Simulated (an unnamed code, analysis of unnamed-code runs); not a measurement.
# Where V_F (site 2) puts its levels in the gap of SrMgF4 (Cmc2_1)

Aim: at which Fermi levels does V_F (site 2) in SrMgF4 (Cmc2_1) change its charge? The model is a cell of 24 host atoms with 1 F taken out.

Program: the unnamed code. Level of theory: place-levels on PBEsol runs: charge-transition levels and formation energies with image-charge correction and potential alignment at the atomic sites. Results are calculated unless marked as measured.

### Step 1. The starting structure

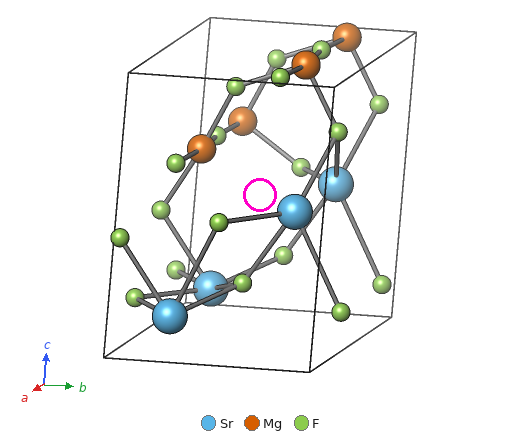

The starting structure, seen slightly off an axis (strontium blue, magnesium orange, fluorine green). A ring marks the centre wherever it is empty. Some periodic images of atoms are drawn too.

The cell holds 23 atoms: 4 Sr, 4 Mg and 15 F. Its edges and angles: a = 7.859 Å, b = 5.605 Å, c = 7.503 Å, α = 90.0°, β = 105.2°, γ = 90.0°. It derives from SrMgF4 (space group Cmc2_1). Nearest the centre at fractional (0.419, 0.192, 0.677): Mg4 at 1.96 Å, Sr2 at 2.48 Å, Sr13 at 2.48 Å, F9 at 2.75 Å, F6 at 2.78 Å, F8 at 2.79 Å, F20 at 2.79 Å, F11 at 2.85 Å.

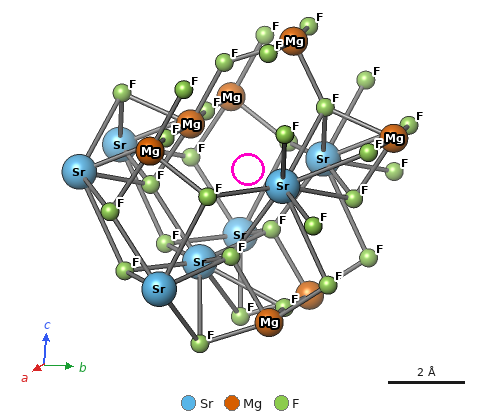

The atoms within 5 Å of the centre. A ring marks the centre wherever it is empty.

As a file:

```xyz
23
Lattice="7.8591 0.0000 0.0000 0.0000 0.0000 -5.6054 -1.9648 7.2410 0.0000" Properties=species:S:1:pos:R:3 pbc="T T T"
Sr    1.9648    2.3139   -5.3852
Sr    0.0000    4.9270   -2.5825
Mg    0.0000    1.2163   -2.2706
Mg    1.9648    6.0247   -5.0733
F     0.0000    2.3372   -3.8780
F     1.9648    6.7305   -3.1747
F     0.0000    0.5104   -0.3720
F     0.0000    2.9273   -1.1927
F     1.9648    4.3137   -3.9954
F     1.9648    1.2430   -2.1316
F     0.0000    5.9980   -4.9343
Sr    5.8943    2.3139   -5.3852
Sr    3.9295    4.9270   -2.5825
Mg    3.9295    1.2163   -2.2706
Mg    5.8943    6.0247   -5.0733
F     3.9295    2.3372   -3.8780
F     5.8943    4.9038   -1.0753
F     5.8943    6.7305   -3.1747
F     3.9295    0.5104   -0.3720
F     3.9295    2.9273   -1.1927
F     5.8943    4.3137   -3.9954
F     5.8943    1.2430   -2.1316
F     3.9295    5.9980   -4.9343
```

The host's dielectric constants go in as inputs: (2.24, 2.16, 2.21) for the electrons alone, (7.57, 17.43, 8.17) with the ions, from a response run on this crystal (DFPT, PBEsol) at that run's own cell.

The cell's shortest repeat is 5.6 Å.

### Step 2. Charge states

A transition level is the Fermi level at which two charge states cost the same, so each charge needs its own total energy, at its own relaxed structure.

Each atom starts 0.08 Å or so off its site in a random direction. Forces are taken at the zone centre alone. The cell holds 1 electron fewer than the neutral one, with a uniform background that keeps it neutral on the whole.

The sampling was tested on the host first: at the k-points planned (1x1x1 Gamma-centred) its energy lies 0.021 eV an atom from the dense-mesh value, so the final energies take a denser sampling.

One state's input; the others differ in charge, spin, start and seed, and in occupations where the table says so.

Input file qp1.relax_smeared/input.yaml:

```yaml
crystal:
  lattice:
    - [3.92954106, 0.0, 0.0]
    - [0.0, 0.0, -5.60544369]
    - [-1.96477053, 7.24098905, 0.0]
  atoms:
    - { symbol: Sr, position: [0.6597808, 0.96071774, 0.3195616] }
    - { symbol: Sr, position: [0.3402192, 0.46071774, 0.6804384] }
    - { symbol: Mg, position: [0.08398642, 0.40507469, 0.16797285] }
    - { symbol: Mg, position: [0.91601358, 0.90507469, 0.83202715] }
    - { symbol: F, position: [0.16138358, 0.69183179, 0.32276715] }
    - { symbol: F, position: [0.83861642, 0.19183179, 0.67723285] }
    - { symbol: F, position: [0.9647531, 0.56635688, 0.9295062] }
    - { symbol: F, position: [0.0352469, 0.06635688, 0.0704938] }
    - { symbol: F, position: [0.20213453, 0.21277222, 0.40426906] }
    - { symbol: F, position: [0.79786547, 0.71277222, 0.59573094] }
    - { symbol: F, position: [0.58582825, 0.38026568, 0.1716565] }
    - { symbol: F, position: [0.41417175, 0.88026568, 0.8283435] }
  supercell: [2, 1, 1]
  defects: [{ vacancy: 5 }]
total_charge: 1
basis:
  ecutwfc: 420
  xc_grid: 2
hamiltonian:
  xc: pbesol
kpoints:
  mp_grid: { grid: [1, 1, 1] }
scf:
  occupations: { method: fermi_dirac, width: 0.01 }
  max_iter: 80
output:
  forces: true
  charged_corrections: { epsilon: [2.24, 2.16, 2.21], static_epsilon: [7.57, 17.43, 8.17] }
relax:
  f_tol: 0.01
  max_steps: 80
  random_displacement: { amplitude: 0.08, seed: 7 }
checkpoint:
  write: "../qp1.relax_smeared.run"
  compress: false
  write_wavefunctions: true
  write_every: 100000
```

Launch:

```console
$ dft run input.yaml --threads 4 --pin off --max-ram 7536MiB --backend cpu --events-out ev --progress --plain --runs-dir out
```

Defect states can disperse in a cell of this size, so the energy is taken again at a 2×2×2 shifted mesh, on the relaxed structure.

The run of this state that the levels use, under PBEsol:

Input file qp1.point/input.yaml:

```yaml
crystal:
  checkpoint: "../qp1.relax_smeared.run"
  host: checkpoint
total_charge: 1
basis:
  ecutwfc: 420
  xc_grid: 2
hamiltonian:
  xc: pbesol
kpoints:
  mp_grid: { grid: [2, 2, 2], shift: [0.5, 0.5, 0.5] }
scf:
  occupations: { method: fermi_dirac, width: 0.01 }
  max_iter: 80
output:
  forces: true
  eigenvalues: true
  charged_corrections:
    epsilon: [2.24, 2.16, 2.21]
    static_epsilon: [7.57, 17.43, 8.17]
    defect_position: [0.419308, 0.191832, 0.677233]
  eigenstates: { localisation: true }
  populations: true
  band_densities: [{ bands: [v1, v1] }, { bands: [c1, c1] }]
  write_density: true
  write_potential: true
  volumetric_format: npy
checkpoint:
  read: "../qp1.relax_smeared.run"
  write: "../qp1.point.run"
  compress: false
  write_wavefunctions: false
  write_every: 100000
```

Relaxations under PBEsol at the zone centre alone; times on 4 threads of Intel Xeon Platinum 8259CL at 2.50GHz (Skylake/Cascade Lake), shared host:

```
charge  moment (μB)  occupations    outcome  steps  largest displacement against the far atoms (Å)   time
    +1            0  fermi-dirac  converged      9                                            0.41  9.9 s
     0            1  fermi-dirac  converged      7                                            0.21   13 s
```

Single points under PBEsol at a 2×2×2 shifted mesh; times on 4 threads of Intel Xeon Platinum 8259CL at 2.50GHz (Skylake/Cascade Lake), shared host:

```
charge  moment (μB)  occupations    outcome   time
    +1            0  fermi-dirac  converged  6.8 s
     0            1  fermi-dirac  converged   18 s
```

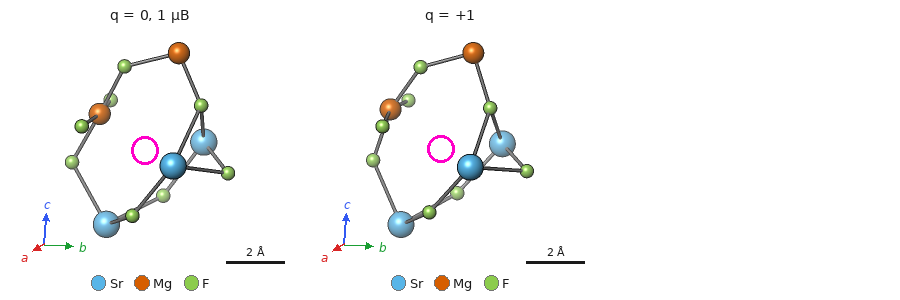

The structures near the centre after relaxation with PBEsol, by charge. A ring marks the centre wherever it is empty.

Distances (Å) from the ideal centre to the nearest atoms after relaxation with PBEsol:

```
charge  moment (μB)       1.       2.       3.      4.      5.       6.
     0            1  Mg 2.02  Sr 2.53  Sr 2.56  F 2.66  F 2.69   F 2.70
    +1            0  Mg 2.26   F 2.43   F 2.54  F 2.54  F 2.60  Sr 2.64
```

### Step 3. place-levels, PBEsol

A charged cell interacts with its images and the background, and its potential has another zero than the host's. place-levels removes the first by a point-charge model, screened by the static dielectric constant since the ions have relaxed around the charge, and the second by comparing potentials at atoms far from the defect.

The host is a run of the defect-free crystal in the same cutoffs, grids and k-points, so that basis and sampling errors cancel in part in the differences. The host is run in a cell of 12 atoms on a matching mesh. Its band edges are searched through the zone by a band path, so the gap is smaller than, or equal to, that on the mesh. Chemical potentials are energies per atom of F (F2 molecule), run with the same functional and cutoff.

Input file levels.point.yaml:

```yaml
host:
  run: host.point.run
states: [qp1.point.run, q0_M1.point.run]
geometry_from:
  qp1.point.run: qp1.relax_smeared.run
  q0_M1.point.run: q0_M1.relax_smeared.run
  host.point.run: host.relax.run
chemical_potentials:
  F:
    energy: -797.642924
    dataset: <sha256 of the dataset>
epsilon: [2.24, 2.16, 2.21]
static_epsilon: [7.57, 17.43, 8.17]
vertical:
  - { from: qp1.point.run, to: qp1.point_neutral.run }
```

Launch:

```console
$ dft place-levels levels.point.yaml -- --threads 4 --pin off --max-ram 7536MiB
```

Numbers of over 12 decimals in the logs are rounded to 6 here.

Output:

```text
[... repeated set-up lines and file paths are left out, and long positions are rounded to six places ...]
(+1/0) 5.820 eV above the valence edge, 0.998 eV under the conduction edge
formation energy of charge +1: +0.773 eV with the Fermi level at the valence edge
formation energy of charge 0: +6.593 eV with the Fermi level at the valence edge
vertical +1 to 0: no energy, since no alignment is typed
  the change from vertical[0].from (qp1.point.run) to vertical[0].to (qp1.point_neutral.run): by its potential at epsilon [2.24, 2.16, 2.21] it stands at 0.423 0.187 0.731, with an rms radius of about 2.1 Å (1.3 1.1 1.2 Å across the planes of the cell's [...]
  edges by pbesol, gap 6.818 eV; the host is sampled to repeats of 18.67 Å
  the defect's cells are sampled to repeats of 18.67 Å, like sampling
  charge +1: -33673.2233 eV with its correction of +0.068 eV, at epsilon [7.57, 17.43, 8.17], aligned at sites: -0.2128 eV, mean over 18 atomic sites at or beyond 2.80 Å from the host's site at [0.4217, 0.1923, 0.6863] by the defect at [0.4193, 0.1918, [...]
  charge 0: +0.000 eV for its dipole among its images, +0.000 omitted
  of states[0] (qp1.point.run): it parts from the run at its places by a charge that spreads by about 1.1 Å along one vector (1 Å or more is wide), by its potential at epsilon [2.24, 2.16, 2.21], taken for that of held ions (one typed too small widens it), [...]
  of states[1] (q0_M1.point.run): its alignment with the host at atomic sites is doubtful: the mean over the far sites moves by +0.0753 eV from their farther parts to their nearer, more than 0.05 eV. [...]
  of vertical[0].from (qp1.point.run): it parts from the run at its places by a charge that spreads by about 1.1 Å along one vector (1 Å or more is wide), by its potential at epsilon [2.24, 2.16, 2.21], taken for that of held ions (one typed too small widens [...]
```

Run time: 0.2 s. Hardware: 4 threads of Intel Xeon Platinum 8259CL at 2.50GHz (Skylake/Cascade Lake), shared host.

Levels between the charges placed, in eV above the valence top:

```
        gap (eV)  (+1/0)
PBEsol      6.82    5.82
```

Corrections by state:

```
charge  moment (μB)  image terms and alignment (eV)  band filling (eV)                                ε used  over the lowest of its charge, as the program ranks them, band filling apart (eV)
    +1          0.0                           0.068                  -  principal values (7.57, 8.17, 17.43)                                                                              0.000
     0          1.0                           0.000                  -                                     -                                                                              0.000
```

The charged structures listed were also run neutral, and place-levels reads from each pair, by the potential or the spins, how wide the charge is by which they differ; that can be the carrier of either run.

```
charge  rms radius (Å)  spread where it is widest against the cell (Å)  wide from (Å)  reading
    +1             2.1                                            1.12           0.97     wide
```

The neutral runs of these pairs need not share the spin of the lowest neutral state, and very wide values only mean spread over the cell.

From the program's caveats on the states, each cut to its opening words:

- charge +1: it parts from the run at its places by a charge that spreads by about 1.1 Å along one vector (1 Å or more is wide), by its potential at epsilon [2.24, 2.16, [...]
- charge +1: its alignment with the host at atomic sites is doubtful: the mean over the far sites moves by +0.1559 eV from their farther parts to their nearer, more than [...]
- charge 0 (1 μB): its alignment with the host at atomic sites is doubtful: the mean over the far sites moves by +0.0753 eV from their farther parts to their nearer, more than [...]

Chemical potentials of the elements' reference phases, run alike. Formation energies (elemental references), with the Fermi level at the valence top and at the conduction bottom (gap 6.82 eV):

```
charge  at valence top (eV)  at conduction bottom (eV)  correction included (eV)
    +1                 0.77                       7.59                      0.07
     0                 6.59                       6.59                      0.00
```

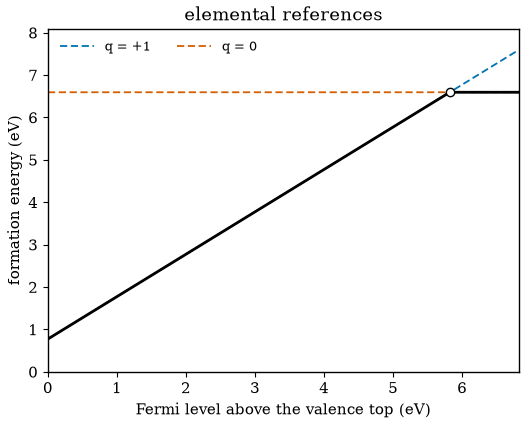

Formation energy against Fermi level; the thick line follows the lowest charge state and circles mark the transition levels.

### Step 4. The same at the relaxations' own k-points

The relaxations' own energies give the levels at their sampling, for comparison.

Input file levels.relax_mesh.yaml:

```yaml
host:
  run: host.relax.run
states: [qp1.relax_smeared.run, q0_M1.relax_smeared.run]
chemical_potentials:
  F:
    energy: -797.642924
    dataset: <sha256 of the dataset>
```

Launch:

```console
$ dft place-levels levels.relax_mesh.yaml -- --threads 4 --pin off --max-ram 7536MiB
```

Output:

```text
(+1/0) 5.366 eV above the valence edge, 1.436 eV under the conduction edge
formation energy of charge +1: +0.717 eV with the Fermi level at the valence edge
formation energy of charge 0: +6.083 eV with the Fermi level at the valence edge
  edges by pbesol, gap 6.802 eV; the host is sampled to repeats of 5.61 Å
[... the lines on each state left out ...]
```

Run time: 0.08 s. Hardware: 4 threads.

Levels between neighbouring charges, in eV above the valence top:

```
                       gap (eV)  (+1/0)
the zone centre alone      6.80    5.37
 a 2×2×2 shifted mesh      6.82    5.82
```

Going from the zone centre alone to a 2×2×2 shifted mesh moves the levels that carry no band-filling term by up to 0.45 eV and formation energies against the elements by up to 0.51 eV.

### Step 5. What came out

- gap of the host: 6.82 eV (PBEsol)
- level (plus 1/0): 5.82 eV above the valence top
- lowest of the charges placed, just above the valence top (0.02 eV): +1
- lowest of the charges placed, just below the conduction bottom (0.02 eV): 0
- lowest formation energy at mid-gap of the charges run, elemental references: 4.18 eV

What this shows: Of the charges placed (0 and +1), the lowest changes at 5.82 eV (+1/0) above the valence top, in a gap of 6.82 eV. Charges above +1 and below 0 were not placed, so these runs say nothing of levels that involve them. States placed: +1 at 0 μB; 0 at 1 μB. Other spin states or structures, where not listed, weren't placed. Going from the zone centre alone to a 2×2×2 shifted mesh moves the levels that carry no band-filling term by up to 0.45 eV and formation energies against the elements by up to 0.51 eV. The program doubts the alignment of potentials for at least one state, a sign that the cell is small. What this leaves open: the images are only 5.6 Å apart; PBEsol makes the gap too small and tends to spread out bound carriers; where a gas molecule sets a chemical potential or the host's formation energy, its binding is uncorrected; force components of up to 0.27 eV/Å remain in a run at the final settings.

[Logs are printed without paths, hosts, clocks, repeated set-up lines and the standing remarks that a program may print on its own settings, such as how far it seeks lower states.]

[Hosts, paths, dates, database ids (printed as entryN), source tags and the programs' standing remarks are cut or masked in the printed files.]

[Where a table of states has a column of steps, it counts the stored structures, which are thinned; the runs took as many ionic steps or more.]

[A defect's name tells the site on which it was built; relaxed atoms can leave that site.]

[For some hosts the program warned that the k-mesh of the response run may be too coarse for force constants and the static dielectric constant; such warnings are not shown here.]
